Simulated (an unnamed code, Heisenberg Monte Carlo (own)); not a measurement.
## CaMn2Bi2: the spin model worked by hand

Task: from a short table of exchange couplings for CaMn2Bi2, derive the molecular field and what follows from it.

Method: PBEsol; plane-wave spin-polarised DFT, collinear, PAW, exchange couplings from one run's states; PAW set soft_1, in the unnamed code.

**What experiment says.**

For CaMn2Bi2, trigonal La2O3-type (flux-grown crystal), “Pressure-Induced Large Volume Collapse, Plane-to-Chain, Insulator to Metal Transition in CaMn2Bi2” (2019, arxiv:1907.07203) gives, by resistivity kink: ordering temperature (Neel temperature, low-pressure phase) about 150 K [from resistivity kink in the low-pressure phase; TN rises with pressure].

In doubt: couplings from runs with rigid moments are approximate, which bears on exchange couplings and what follows from them.

## (1) Starting point

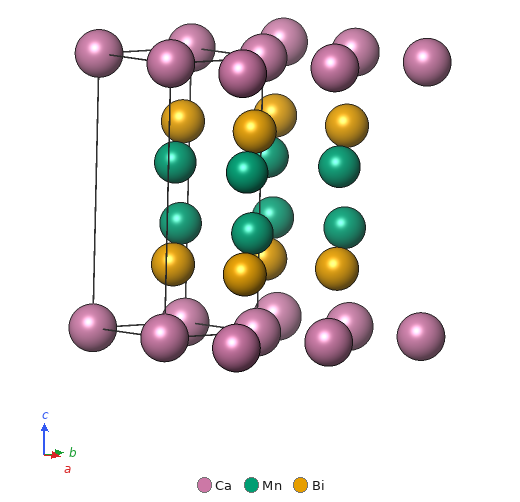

The starting structure, seen slightly off an axis (calcium pink, manganese teal, bismuth orange). 2×2×1 cells are drawn. Some periodic images of atoms are drawn too.

## (2) The couplings

The input, input.yaml:

```yaml
crystal:
  lattice:
    - [4.6263818529, 0.0, 0.0]
    - [-2.3131909265, 4.0065642123, 0.0]
    - [0.0, 0.0, 7.728792]
  atoms:
    - { symbol: Ca, position: [0.0, 0.0, 0.0] }
    - { symbol: Mn, position: [0.66666667, 0.33333333, 0.620735], spin: 4.1 }
    - { symbol: Mn, position: [0.33333333, 0.66666667, 0.379265], spin: -4.1 }
    - { symbol: Bi, position: [0.66666667, 0.33333333, 0.248809] }
    - { symbol: Bi, position: [0.33333333, 0.66666667, 0.751191] }
magnetization:
  spin_polarized: true
kpoints:
  mp_grid: { grid: [10, 10, 6] }
  band_path:
    path:
      - [0.0, 0.0, 0.0]
      - [0.5, 0.0, 0.0]
      - [0.3333333333, 0.3333333333, 0.0]
      - [0.0, 0.0, 0.0]
      - [0.0, 0.0, 0.5]
      - [0.5, 0.0, 0.5]
      - [0.3333333333, 0.3333333333, 0.5]
    npoints: 11
hamiltonian:
  xc: pbesol
  pseudopotentials: { kind: paw, paw: { folder: soft_1 }, xc_functional: pbe }
scf:
  occupations: { method: fermi_dirac, width: 0.1 }
  lower_state_search: "off"
output:
  write_bands: true
  eigenstates:
    nscf_kmesh: { grid: [10, 10, 6] }
    top_band: c70
    exchange_couplings: { magnetic: [{ species: Mn }] }
checkpoint:
  read: ground.run
```

Launch:

```console
> dft run input.yaml --threads 4 --pin off --max-ram 8192MiB --backend cpu --events-out ev --progress --plain --runs-dir out
```

Numbers of over 12 decimals in the logs are rounded to 6 here.

Output:

```text
[...]
k-point 0 ↑: bands = [... 31 lower, 7.6595, 8.6410, 9.2274, 9.2274, 9.7459, 9.8428, 9.8428, 10.4230, ... 8 higher]
  k-point 1 ↑: bands = [... 31 lower, 7.6887, 8.2383, 9.1732, 9.1732, 9.8759, 9.8759, 9.8800, 10.5898, ... 8 higher]
  k-point 2 ↑: bands = [... 31 lower, 7.7514, 7.7514, 9.0671, 9.0671, 9.9441, 9.9441, 10.0532, 10.7020, ... 8 higher]
  k-point 71 ↓: bands = [... 31 lower, 6.5257, 6.8811, 7.7351, 7.8767, 9.6018, 9.6205, 9.9530, 10.1015, ... 8 higher]
[key lines of the parts left out:]
SCF converged after 3 iterations
Magnetization: 0.0000 μB (35.0000 up, 35.0000 down)
Free energy (F): -34019.941590 eV
Fermi energy:    9.125765 eV
```

The job ended after 19 min (4 threads of Arm Neoverse V2, shared host; peak memory 4.2 GiB; 76 min of CPU time).

This run about the antiferromagnetic state, at constrained moments, gave the couplings below. The convention is E = −Σ J_ij e_i·e_j over ordered pairs of unit vectors, so every pair counts twice and J > 0 favours parallel moments. The Mn atoms that carry the moments see the same couplings, so one of them stands for all; s is +1 for neighbours whose moment is parallel in this state and −1 for opposed ones.

```tsv
distance (Å)	neighbours z	s	J (meV)
3.26	3	-1	-29.2
4.63	6	+1	-6.6
5.66	3	-1	-1.23
6.44	3	-1	-0.293
7.31	6	-1	0.547
7.73	2	+1	-0.3
7.93	3	-1	-1.55
8.01	6	+1	0.384
9.01	12	+1	-0.238
9.18	6	-1	-0.228
```

Shells beyond 9.18 Å are left out: from this cut on the running sum stays, over the next shells, within 2.5 % of the sum out to 11.8 Å, so closeness to the program's value is partly built in; the exercise shows the formula.

## (3) The molecular field

Replace the neighbours of one spin by their thermal mean, ⟨e_j⟩ = s_j m ẑ. Since each pair enters the energy twice, the spin feels E = −h e_z with h = 2 J₀ m and J₀ = Σ z s J. A classical unit vector in this field has m = L(h/k_BT), and the Langevin function starts as L(x) ≈ x/3. A solution with m ≠ 0 first appears where 2 J₀/(3 k_BT) = 1.

| distance (Å) | z × s × J | term (meV) | running J₀ (meV) | 2 J₀/3k_B (K) |
| --- | --- | --- | --- | --- |
| 3.26 | 3 × (-1) × (-29.2) | 87.6 | 87.6 | 678 |
| 4.63 | 6 × (+1) × (-6.6) | -39.6 | 48 | 371 |
| 5.66 | 3 × (-1) × (-1.23) | 3.69 | 51.7 | 400 |
| 6.44 | 3 × (-1) × (-0.293) | 0.879 | 52.6 | 407 |
| 7.31 | 6 × (-1) × (0.547) | -3.28 | 49.3 | 381 |
| 7.73 | 2 × (+1) × (-0.3) | -0.6 | 48.7 | 377 |
| 7.93 | 3 × (-1) × (-1.55) | 4.65 | 53.3 | 413 |
| 8.01 | 6 × (+1) × (0.384) | 2.30 | 55.6 | 430 |
| 9.01 | 12 × (+1) × (-0.238) | -2.86 | 52.8 | 408 |
| 9.18 | 6 × (-1) × (-0.228) | 1.37 | 54.2 | 419 |

With k_B = 0.08617 meV/K: T = 2 × 54.15 / (3 × 0.08617) = 419 K. The program, summing all shells, gives 434 K.

## (4) Energies of other orders

The energy of a collinear order is −Σ z s J a spin, with the signs s of that order. Summed by program over every pair out to 11.8 Å, against the free energies of self-consistent runs at a smearing of 0.1 eV (meV a magnetic atom, above «antiferro +−»; q in fractions of the reciprocal vectors of the smallest cell):

| typed order | from the couplings | self-consistent | largest moment (μB) |
| --- | --- | --- | --- |
| antiferro q=(0,0,1/2) +−−+ | 7.70 | 7.31 | 4.10 |
| antiferro q=(0,1/2,0) +−+− | 62.0 | 92.8 | 4.10 |
| antiferro q=(0,0,1/2) +−+− | 168 | 209 | 4.13 |
| ferro ++ | 190 | 222 | 4.14 |

## (5) What came out

| Item | Value |
| --- | --- |
| J₀ from the table | 54.2 meV |
| mean-field temperature by hand | 419 K |
| mean-field temperature of the program | 434 K |

The table gives J₀ = 54.2 meV and a mean-field temperature of 419 K, 3.5 % from the program's value. Summed by distance, the neighbours at 3.26 Å support the order most, with 87.6 meV. The negative terms, 4 of 10, work against the order and lower J₀ by 46.3 meV together. The couplings miss the energies of the other orders by up to 33 %; leaving out the last 1 Å of pairs moves the sums by up to 2.25 meV. Fluctuations lower the estimate: 80.1 K by Tyablikov, 106 K by Monte Carlo (own code), smoothed heat-capacity peak and 113 K by its susceptibility peak, against 434 K in mean field.

What this leaves open: The temperatures are classical; quantum spins would order higher, so which level comes nearest to experiment can rest on a cancellation. On simple test lattices, Monte Carlo cells of this size put the heat-capacity peak about 5 % under the transition. In sibling runs with other settings (the kind of rotation and strain; 7 of 7 at rigid moments) the mean-field temperature, where this order stays the lowest by its couplings, runs from 387 to 566 K. This exercise is set only for crystals whose listed pairs give the program's mean-field value within 4 %, so that agreement is no test of the method. Temperatures are for classical spins of fixed length. The cell is a computed entry of a database, at its computed volume; whether it is the phase that this substance takes at low temperature was not checked, so the results belong to this structure alone. The program's own search for lower states was off in the run that this rests on.

Comparison with the measured values:

```
                quantity  measured  mean field, by hand     Tyablikov  Monte Carlo (own code), smoothed heat-capacity peak  its susceptibility peak
ordering temperature (K)       150       419 (+179.3 %)  80 (-46.6 %)                                        106 (-29.3 %)            113 (-24.5 %)
```

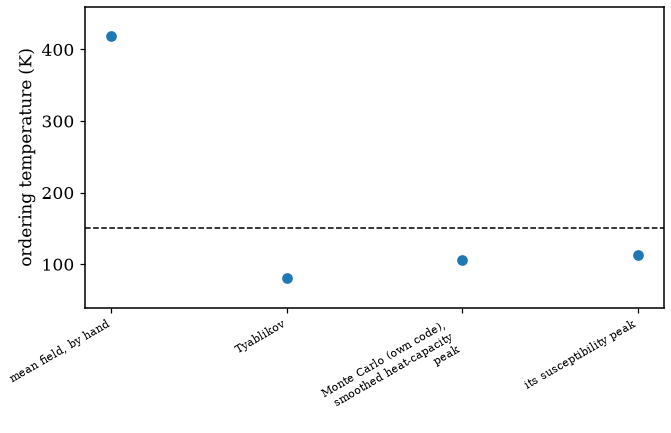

The ordering temperature by level; the dashed line is the measured value.

Measured values from arxiv:1907.07203 (2019).

Verdict: For the ordering temperature, of the levels listed nearest comes its susceptibility peak (-24.5 %) and farthest mean field, by hand (+179.3 %). No cell relaxation is part of this session.

[Logs and program files are shortened in this print: banners, set-up blocks, solver, clock and traceback lines can be left out without a mark of their own.]

[Logs are printed without paths, hosts, clocks, repeated set-up lines and the standing remarks that a program may print on its own settings, such as how far it seeks lower states.]

[Hosts, paths, dates, database ids (printed as entryN), source tags and the programs' standing remarks are cut or masked in the printed files.]

[Where a cell is said to come from a database of computed structures, the database is the Materials Project.]
